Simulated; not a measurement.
# GaP: doping and the phonons, part 2 of 3

Does heavy doping soften GaP? The cell was relaxed beforehand at this level; its volume lies 3.2 % under that of the starting entry.

DFT LDA, scalar-relativistic, plane waves, PAW.

So far, highest frequency (cm⁻¹): step 4 (phonons, charge -0.3 e/cell) 343. Also gap on the ground-state mesh (eV): step 2 (tighter thresholds) 1.43. The relaxed cell has a = 5.391 Å (conventional setting).

## Step 6: Phonons, charge -0.12 e/cell

Contents of input.yaml:

```yaml
crystal:
  lattice:
    - [0.0, 2.6956501181, 2.6956501181]
    - [2.6956501181, 0.0, 2.6956501181]
    - [2.6956501181, 2.6956501181, 0.0]
  atoms:
    - { symbol: Ga, position: [0.0, 0.0, 0.0] }
    - { symbol: P, position: [0.75, 0.75, 0.75] }
total_charge: -0.12
kpoints:
  mp_grid: { grid: [12, 12, 12] }
hamiltonian:
  xc: lda
scf:
  occupations: { method: fermi_dirac, width: 0.05 }
  n_extra_bands: 8
output:
  eigenvalues: true
phonons:
  method: dfpt
  qmesh: [2, 2, 2]
  temperatures: { t_max: 1000, t_step: 50 }
  qpath:
    path:
      - [[0.0, 0.0, 0.0], [-0.5, -0.5, 0.0], [-0.375, -0.375, 0.25]]
      - [[-0.375, 0.0, 0.375], [0.0, 0.0, 0.0], [0.0, 0.0, 0.5], [-0.5, -0.25, 0.25], [-0.5, -0.5, 0.0]]
    npoints: 10
```

Run with:

```console
dft run input.yaml --threads 4 --pin off --max-ram 8192MiB --backend cpu --events-out ev --progress --plain --runs-dir out
```

Numbers of over 12 decimals in the logs are rounded to 6 here.

The program printed:

```text
[...]
Crystal: 2 atoms, lattice volume = 39.176 Å³
Basis set: ecut = 420 eV, 749 PW (Γ), exchange–correlation on 54×54×54 points (8 copies of the dense FFT grid, shifted against one another)
Bands: 18, of which v1, the nominal top of the filled ones, is band 9 counted from 1 (8 counted from 0)
Symmetry: 24 space group operations
k-points: 72 of 1728 (time reversal used)
[...]
k-point 71: bands = [... 5 lower, -2.2817, 0.4386, 3.4339, 3.5768, 11.7973, 12.1266, 13.1940, 13.2685, ... 5 higher]
[...]
ASR residual: 3.039e-5 → 0.000e0 eV/Å²; symmetrization residual: 2.111e-6 eV/Å²
  ASR residual per site (eV/Å²): 2.86e-5 3.04e-5
  Γ frequencies (cm⁻¹): 0.00 0.00 0.00 347.90 347.90 347.90
--- Phonons (arbitrary-q DFPT): 3 irreducible q on the 2×2×2 mesh ---
[...]
interpolated dispersion: 62 rows × 6 modes
[...]
[key lines of the parts left out:]
SCF converged after 12 iterations
Free energy (F): -4432.703718 eV
Fermi energy:    9.046198 eV
```

The job ended after 26 s (4 threads of Arm Neoverse V2, shared host; peak memory 0.96 GiB).

No LO-TO term. Phonon branches along the path, in cm⁻¹:

| point | branch 1 | branch 2 | branch 3 | branch 4 | branch 5 | branch 6 |
| --- | --- | --- | --- | --- | --- | --- |
| Γ | 0 | 0 | 0 | 348 | 348 | 348 |
| X | 96 | 96 | 222 | 352 | 356 | 356 |
| U | 90 | 136 | 209 | 339 | 357 | 366 |
| jump to K | 90 | 136 | 209 | 339 | 357 | 366 |
| Γ | 0 | 0 | 0 | 348 | 348 | 348 |
| L | 75 | 75 | 216 | 350 | 358 | 358 |
| W | 114 | 131 | 205 | 337 | 357 | 367 |
| X | 96 | 96 | 222 | 352 | 356 | 356 |

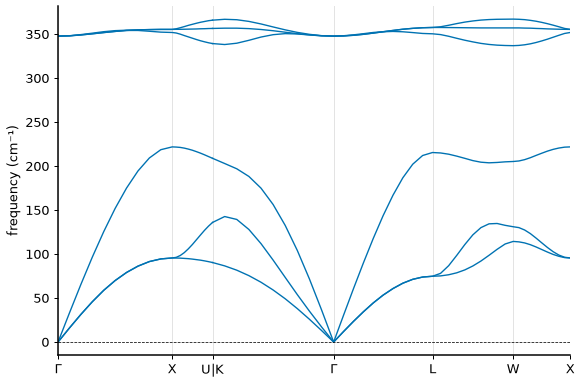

Phonon branches along the path.

For the highest frequency, step 4 gave 343 cm⁻¹; this run, with charge -0.12 e/cell, gives 367 cm⁻¹ (+7 %).

## Step 7: Ground state, charge -0.04 e/cell

input.yaml, the sections that differ from step 6:

```yaml
total_charge: -0.04
output:
  forces: true
  stress: true
  eigenvalues: true
  populations: true
# crystal, kpoints, hamiltonian, scf: as in step 6
# phonons: removed
```

The program printed:

```text
[...]
Crystal: 2 atoms, lattice volume = 39.176 Å³
Basis set: ecut = 420 eV, 749 PW (Γ)
Bands: 18, of which v1, the nominal top of the filled ones, is band 9 counted from 1 (8 counted from 0)
Symmetry: 24 space group operations
[...]
k-points: 72 of 1728 (time reversal used)
[...]
k-point 2: bands = [... 5 lower, -5.1526, 4.7792, 6.8505, 6.8505, 9.6352, 11.5968, 11.5968, 12.2468, ... 5 higher]
  k-point 71: bands = [... 5 lower, -2.2613, 0.4607, 3.4653, 3.6084, 11.8376, 12.1506, 13.2346, 13.3007, ... 5 higher]
--- Löwdin populations: 2 sites ---
  site symbol       q [e]
     0     Ga     13.0235
     1      P      4.9608
  spilling = 0.003085 (of n_electrons = 18.040000)
[key lines of the parts left out:]
SCF converged after 8 iterations
Free energy (F): -4433.418702 eV
Fermi energy:    8.833916 eV
P = ⅓ Tr σ = -0.3344 GPa (-3.344 kbar)
```

It took 1.6 s on 4 threads; peak memory 0.36 GiB; 5.6 s of CPU time.

## Step 8: Phonons, charge -0.04 e/cell

input.yaml, the sections that differ from step 7:

```yaml
output:
  eigenvalues: true
phonons:
  method: dfpt
  qmesh: [2, 2, 2]
  temperatures: { t_max: 1000, t_step: 50 }
  qpath:
    path:
      - [[0.0, 0.0, 0.0], [-0.5, -0.5, 0.0], [-0.375, -0.375, 0.25]]
      - [[-0.375, 0.0, 0.375], [0.0, 0.0, 0.0], [0.0, 0.0, 0.5], [-0.5, -0.25, 0.25], [-0.5, -0.5, 0.0]]
    npoints: 10
# crystal, total_charge, kpoints, hamiltonian, scf: as in step 7
```

The program printed:

```text
[...]
Crystal: 2 atoms, lattice volume = 39.176 Å³
Basis set: ecut = 420 eV, 749 PW (Γ), exchange–correlation on 54×54×54 points (8 copies of the dense FFT grid, shifted against one another)
Bands: 18, of which v1, the nominal top of the filled ones, is band 9 counted from 1 (8 counted from 0)
Symmetry: 24 space group operations
k-points: 72 of 1728 (time reversal used)
[...]
k-point 71: bands = [... 5 lower, -2.2613, 0.4607, 3.4653, 3.6084, 11.8376, 12.1506, 13.2346, 13.3007, ... 5 higher]
[...]
ASR residual: 2.662e-5 → 0.000e0 eV/Å²; symmetrization residual: 2.139e-6 eV/Å²
  ASR residual per site (eV/Å²): 2.66e-5 1.54e-5
  Γ frequencies (cm⁻¹): 0.00 0.00 0.00 354.76 354.76 354.76
--- Phonons (arbitrary-q DFPT): 3 irreducible q on the 2×2×2 mesh ---
[...]
interpolated dispersion: 62 rows × 6 modes
[...]
[key lines of the parts left out:]
SCF converged after 11 iterations
Free energy (F): -4433.418702 eV
Fermi energy:    8.833914 eV
```

Elapsed: 26 s, on 4 threads; peak memory 0.95 GiB; 99 s of CPU time.

## Step 9: Ground state, charge 0 e/cell

input.yaml, the sections that differ from step 8:

```yaml
output:
  forces: true
  stress: true
  eigenvalues: true
  populations: true
# crystal, kpoints, hamiltonian, scf: as in step 8
# total_charge: removed
# phonons: removed
```

The program printed:

```text
[...]
Crystal: 2 atoms, lattice volume = 39.176 Å³
Basis set: ecut = 420 eV, 749 PW (Γ)
Bands: 17, of which v1, the nominal top of the filled ones, is band 9 counted from 1 (8 counted from 0)
Symmetry: 24 space group operations
[...]
k-points: 72 of 1728 (time reversal used)
[...]
k-point 2: bands = [... 5 lower, -5.1383, 4.7930, 6.8636, 6.8636, 9.6505, 11.6123, 11.6123, 12.2640, ... 4 higher]
  k-point 71: bands = [... 5 lower, -2.2488, 0.4732, 3.4825, 3.6256, 11.8593, 12.1644, 13.2561, 13.3178, ... 4 higher]
--- Löwdin populations: 2 sites ---
  site symbol       q [e]
     0     Ga     13.0002
     1      P      4.9484
  spilling = 0.002855 (of n_electrons = 18.000000)
[key lines of the parts left out:]
SCF converged after 6 iterations
Free energy (F): -4433.768323 eV
Fermi energy:    7.944333 eV
P = ⅓ Tr σ = -0.0014 GPa (-0.014 kbar)
```

Wall time 1.4 s (4 threads); peak memory 0.36 GiB.

At this level the gap is 1.39 eV on the k-mesh of the self-consistent run, which can miss the band edges.

## Step 10: Phonons, charge 0 e/cell

input.yaml, the sections that differ from step 9:

```yaml
output:
  eigenvalues: true
phonons:
  method: dfpt
  qmesh: [2, 2, 2]
  temperatures: { t_max: 1000, t_step: 50 }
  qpath:
    path:
      - [[0.0, 0.0, 0.0], [-0.5, -0.5, 0.0], [-0.375, -0.375, 0.25]]
      - [[-0.375, 0.0, 0.375], [0.0, 0.0, 0.0], [0.0, 0.0, 0.5], [-0.5, -0.25, 0.25], [-0.5, -0.5, 0.0]]
    npoints: 10
# crystal, kpoints, hamiltonian, scf: as in step 9
```

The program printed:

```text
[...]
optical modes at Γ + LO–TO along q̂ = [0.0000, 1.0000, 0.0000]:
      ω (cm⁻¹)  modes    IR ((D/Å)²/amu)
        364.75      2             9.0236
        395.13      1             4.5118
  optical modes at Γ + LO–TO along q̂ = [0.0000, 0.0000, 1.0000]:
      ω (cm⁻¹)  modes    IR ((D/Å)²/amu)
        364.75      2             9.0236
        395.13      1             4.5118
--- Phonons (arbitrary-q DFPT): 3 irreducible q on the 2×2×2 mesh ---
[...]
interpolated dispersion: 63 rows × 6 modes
[...]
[key lines of the parts left out:]
SCF converged after 9 iterations
Free energy (F): -4433.768324 eV
Fermi energy:    7.944360 eV
```

The job ended after 47 s (4 threads; peak memory 1.1 GiB).

## Step 11: Self-consistent run, charge 0.04 e/cell

input.yaml, the sections that differ from step 10:

```yaml
total_charge: 0.04
output:
  forces: true
  stress: true
  eigenvalues: true
  populations: true
# crystal, kpoints, hamiltonian, scf: as in step 10
# phonons: removed
```

The program printed:

```text
[...]
Crystal: 2 atoms, lattice volume = 39.176 Å³
Basis set: ecut = 420 eV, 749 PW (Γ)
Bands: 17, of which v1, the nominal top of the filled ones, is band 9 counted from 1 (8 counted from 0)
Symmetry: 24 space group operations
[...]
k-points: 72 of 1728 (time reversal used)
[...]
k-point 2: bands = [... 5 lower, -5.1462, 4.7842, 6.8497, 6.8497, 9.6495, 11.6161, 11.6161, 12.2620, ... 4 higher]
  k-point 71: bands = [... 5 lower, -2.2671, 0.4717, 3.4821, 3.6269, 11.8665, 12.1574, 13.2668, 13.3255, ... 4 higher]
--- Löwdin populations: 2 sites ---
  site symbol       q [e]
     0     Ga     12.9856
     1      P      4.9231
  spilling = 0.002856 (of n_electrons = 17.960000)
[key lines of the parts left out:]
SCF converged after 6 iterations
Free energy (F): -4434.054037 eV
Fermi energy:    6.998418 eV
P = ⅓ Tr σ = 0.1676 GPa (1.676 kbar)
```

Wall time 1.5 s (4 threads); peak memory 0.36 GiB; 5 s of CPU time.

## Step 12: Phonons, charge 0.04 e/cell

input.yaml, the sections that differ from step 11:

```yaml
output:
  eigenvalues: true
phonons:
  method: dfpt
  qmesh: [2, 2, 2]
  temperatures: { t_max: 1000, t_step: 50 }
  qpath:
    path:
      - [[0.0, 0.0, 0.0], [-0.5, -0.5, 0.0], [-0.375, -0.375, 0.25]]
      - [[-0.375, 0.0, 0.375], [0.0, 0.0, 0.0], [0.0, 0.0, 0.5], [-0.5, -0.25, 0.25], [-0.5, -0.5, 0.0]]
    npoints: 10
# crystal, total_charge, kpoints, hamiltonian, scf: as in step 11
```

The program printed:

```text
[...]
Crystal: 2 atoms, lattice volume = 39.176 Å³
Basis set: ecut = 420 eV, 749 PW (Γ), exchange–correlation on 54×54×54 points (8 copies of the dense FFT grid, shifted against one another)
Bands: 17, of which v1, the nominal top of the filled ones, is band 9 counted from 1 (8 counted from 0)
Symmetry: 24 space group operations
k-points: 72 of 1728 (time reversal used)
[...]
k-point 71: bands = [... 5 lower, -2.2670, 0.4717, 3.4821, 3.6269, 11.8665, 12.1574, 13.2668, 13.3255, ... 4 higher]
[...]
ASR residual: 1.048e-5 → 0.000e0 eV/Å²; symmetrization residual: 2.963e-6 eV/Å²
  ASR residual per site (eV/Å²): 8.99e-6 1.05e-5
  Γ frequencies (cm⁻¹): 0.00 0.00 0.00 352.38 352.38 352.38
--- Phonons (arbitrary-q DFPT): 3 irreducible q on the 2×2×2 mesh ---
[...]
interpolated dispersion: 62 rows × 6 modes
[...]
[key lines of the parts left out:]
SCF converged after 9 iterations
Free energy (F): -4434.054038 eV
Fermi energy:    6.998465 eV
```

The job ended after 25 s (4 threads; peak memory 0.93 GiB).

No LO-TO term. The phonon branches at the labelled points (cm⁻¹):

| point | branch 1 | branch 2 | branch 3 | branch 4 | branch 5 | branch 6 |
| --- | --- | --- | --- | --- | --- | --- |
| Γ | 0 | 0 | 0 | 352 | 352 | 352 |
| X | 102 | 102 | 248 | 363 | 363 | 366 |
| U | 97 | 147 | 227 | 351 | 361 | 377 |
| jump to K | 97 | 147 | 227 | 351 | 361 | 377 |
| Γ | 0 | 0 | 0 | 352 | 352 | 352 |
| L | 79 | 79 | 225 | 358 | 358 | 368 |
| W | 119 | 148 | 220 | 347 | 366 | 377 |
| X | 102 | 102 | 248 | 363 | 363 | 366 |

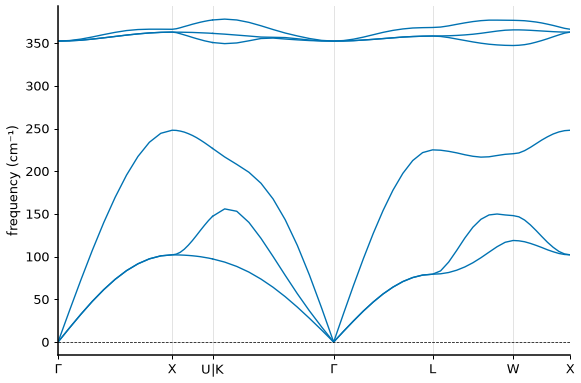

Phonon branches along the path.

The highest branch reaches 378 cm⁻¹ on this path, between K and Γ. No branch goes imaginary on this path.

## Step 13: Self-consistent run, charge 0.12 e/cell

input.yaml, the sections that differ from step 12:

```yaml
total_charge: 0.12
output:
  forces: true
  stress: true
  eigenvalues: true
  populations: true
# crystal, kpoints, hamiltonian, scf: as in step 12
# phonons: removed
```

The program printed:

```text
[...]
Crystal: 2 atoms, lattice volume = 39.176 Å³
Basis set: ecut = 420 eV, 749 PW (Γ)
Bands: 17, of which v1, the nominal top of the filled ones, is band 9 counted from 1 (8 counted from 0)
Symmetry: 24 space group operations
[...]
k-points: 72 of 1728 (time reversal used)
[...]
k-point 2: bands = [... 5 lower, -5.1601, 4.7685, 6.8244, 6.8244, 9.6487, 11.6244, 11.6244, 12.2595, ... 4 higher]
  k-point 71: bands = [... 5 lower, -2.3007, 0.4691, 3.4828, 3.6306, 11.8822, 12.1451, 13.2888, 13.3414, ... 4 higher]
--- Löwdin populations: 2 sites ---
  site symbol       q [e]
     0     Ga     12.9543
     1      P      4.8744
  spilling = 0.002867 (of n_electrons = 17.880000)
[key lines of the parts left out:]
SCF converged after 8 iterations
Free energy (F): -4434.600395 eV
Fermi energy:    6.681475 eV
P = ⅓ Tr σ = 0.6351 GPa (6.351 kbar)
```

Elapsed: 1.6 s, on 4 threads; peak memory 0.36 GiB; 5.4 s of CPU time.

## Step 14: Phonons, charge 0.12 e/cell

input.yaml, the sections that differ from step 13:

```yaml
output:
  eigenvalues: true
phonons:
  method: dfpt
  qmesh: [2, 2, 2]
  temperatures: { t_max: 1000, t_step: 50 }
  qpath:
    path:
      - [[0.0, 0.0, 0.0], [-0.5, -0.5, 0.0], [-0.375, -0.375, 0.25]]
      - [[-0.375, 0.0, 0.375], [0.0, 0.0, 0.0], [0.0, 0.0, 0.5], [-0.5, -0.25, 0.25], [-0.5, -0.5, 0.0]]
    npoints: 10
# crystal, total_charge, kpoints, hamiltonian, scf: as in step 13
```

The program printed:

```text
[...]
Crystal: 2 atoms, lattice volume = 39.176 Å³
Basis set: ecut = 420 eV, 749 PW (Γ), exchange–correlation on 54×54×54 points (8 copies of the dense FFT grid, shifted against one another)
Bands: 17, of which v1, the nominal top of the filled ones, is band 9 counted from 1 (8 counted from 0)
Symmetry: 24 space group operations
k-points: 72 of 1728 (time reversal used)
[...]
k-point 71: bands = [... 5 lower, -2.3006, 0.4691, 3.4828, 3.6306, 11.8822, 12.1451, 13.2888, 13.3414, ... 4 higher]
[...]
ASR residual: 2.721e-5 → 0.000e0 eV/Å²; symmetrization residual: 3.052e-6 eV/Å²
  ASR residual per site (eV/Å²): 2.72e-5 1.86e-6
  Γ frequencies (cm⁻¹): 0.00 0.00 0.00 332.81 332.81 332.81
--- Phonons (arbitrary-q DFPT): 3 irreducible q on the 2×2×2 mesh ---
[...]
interpolated dispersion: 62 rows × 6 modes
[...]
[key lines of the parts left out:]
SCF converged after 11 iterations
Free energy (F): -4434.600396 eV
Fermi energy:    6.681497 eV
```

Run time: 25 s. Hardware: 4 threads; peak memory 0.93 GiB; 96 s of CPU time.

## Step 15: Ground state, charge 0.3 e/cell

input.yaml, the sections that differ from step 14:

```yaml
total_charge: 0.3
output:
  forces: true
  stress: true
  eigenvalues: true
  populations: true
# crystal, kpoints, hamiltonian, scf: as in step 14
# phonons: removed
```

The program printed:

```text
[...]
Crystal: 2 atoms, lattice volume = 39.176 Å³
Basis set: ecut = 420 eV, 749 PW (Γ)
Bands: 17, of which v1, the nominal top of the filled ones, is band 9 counted from 1 (8 counted from 0)
Symmetry: 24 space group operations
[...]
k-points: 72 of 1728 (time reversal used)
[...]
k-point 2: bands = [... 5 lower, -5.1883, 4.7366, 6.7717, 6.7717, 9.6485, 11.6448, 11.6448, 12.2576, ... 4 higher]
  k-point 71: bands = [... 5 lower, -2.3708, 0.4646, 3.4864, 3.6403, 11.9205, 12.1206, 13.3396, 13.3786, ... 4 higher]
--- Löwdin populations: 2 sites ---
  site symbol       q [e]
     0     Ga     12.8809
     1      P      4.7676
  spilling = 0.002908 (of n_electrons = 17.700000)
[key lines of the parts left out:]
SCF converged after 8 iterations
Free energy (F): -4435.768863 eV
Fermi energy:    6.314305 eV
P = ⅓ Tr σ = 1.9066 GPa (19.066 kbar)
```

The job ended after 1.6 s (4 threads; peak memory 0.36 GiB; 5.6 s of CPU time).

(Continued in part 3 of 3.)

[Launcher and loader lines and one remark on files are left out of these logs.]

[Logs are printed without paths, hosts, clocks, repeated set-up lines and the standing remarks that a program may print on its own settings, such as how far it seeks lower states.]

[Hosts, paths, dates, database ids (printed as entryN), source tags and the programs' standing remarks are cut or masked in the printed files.]
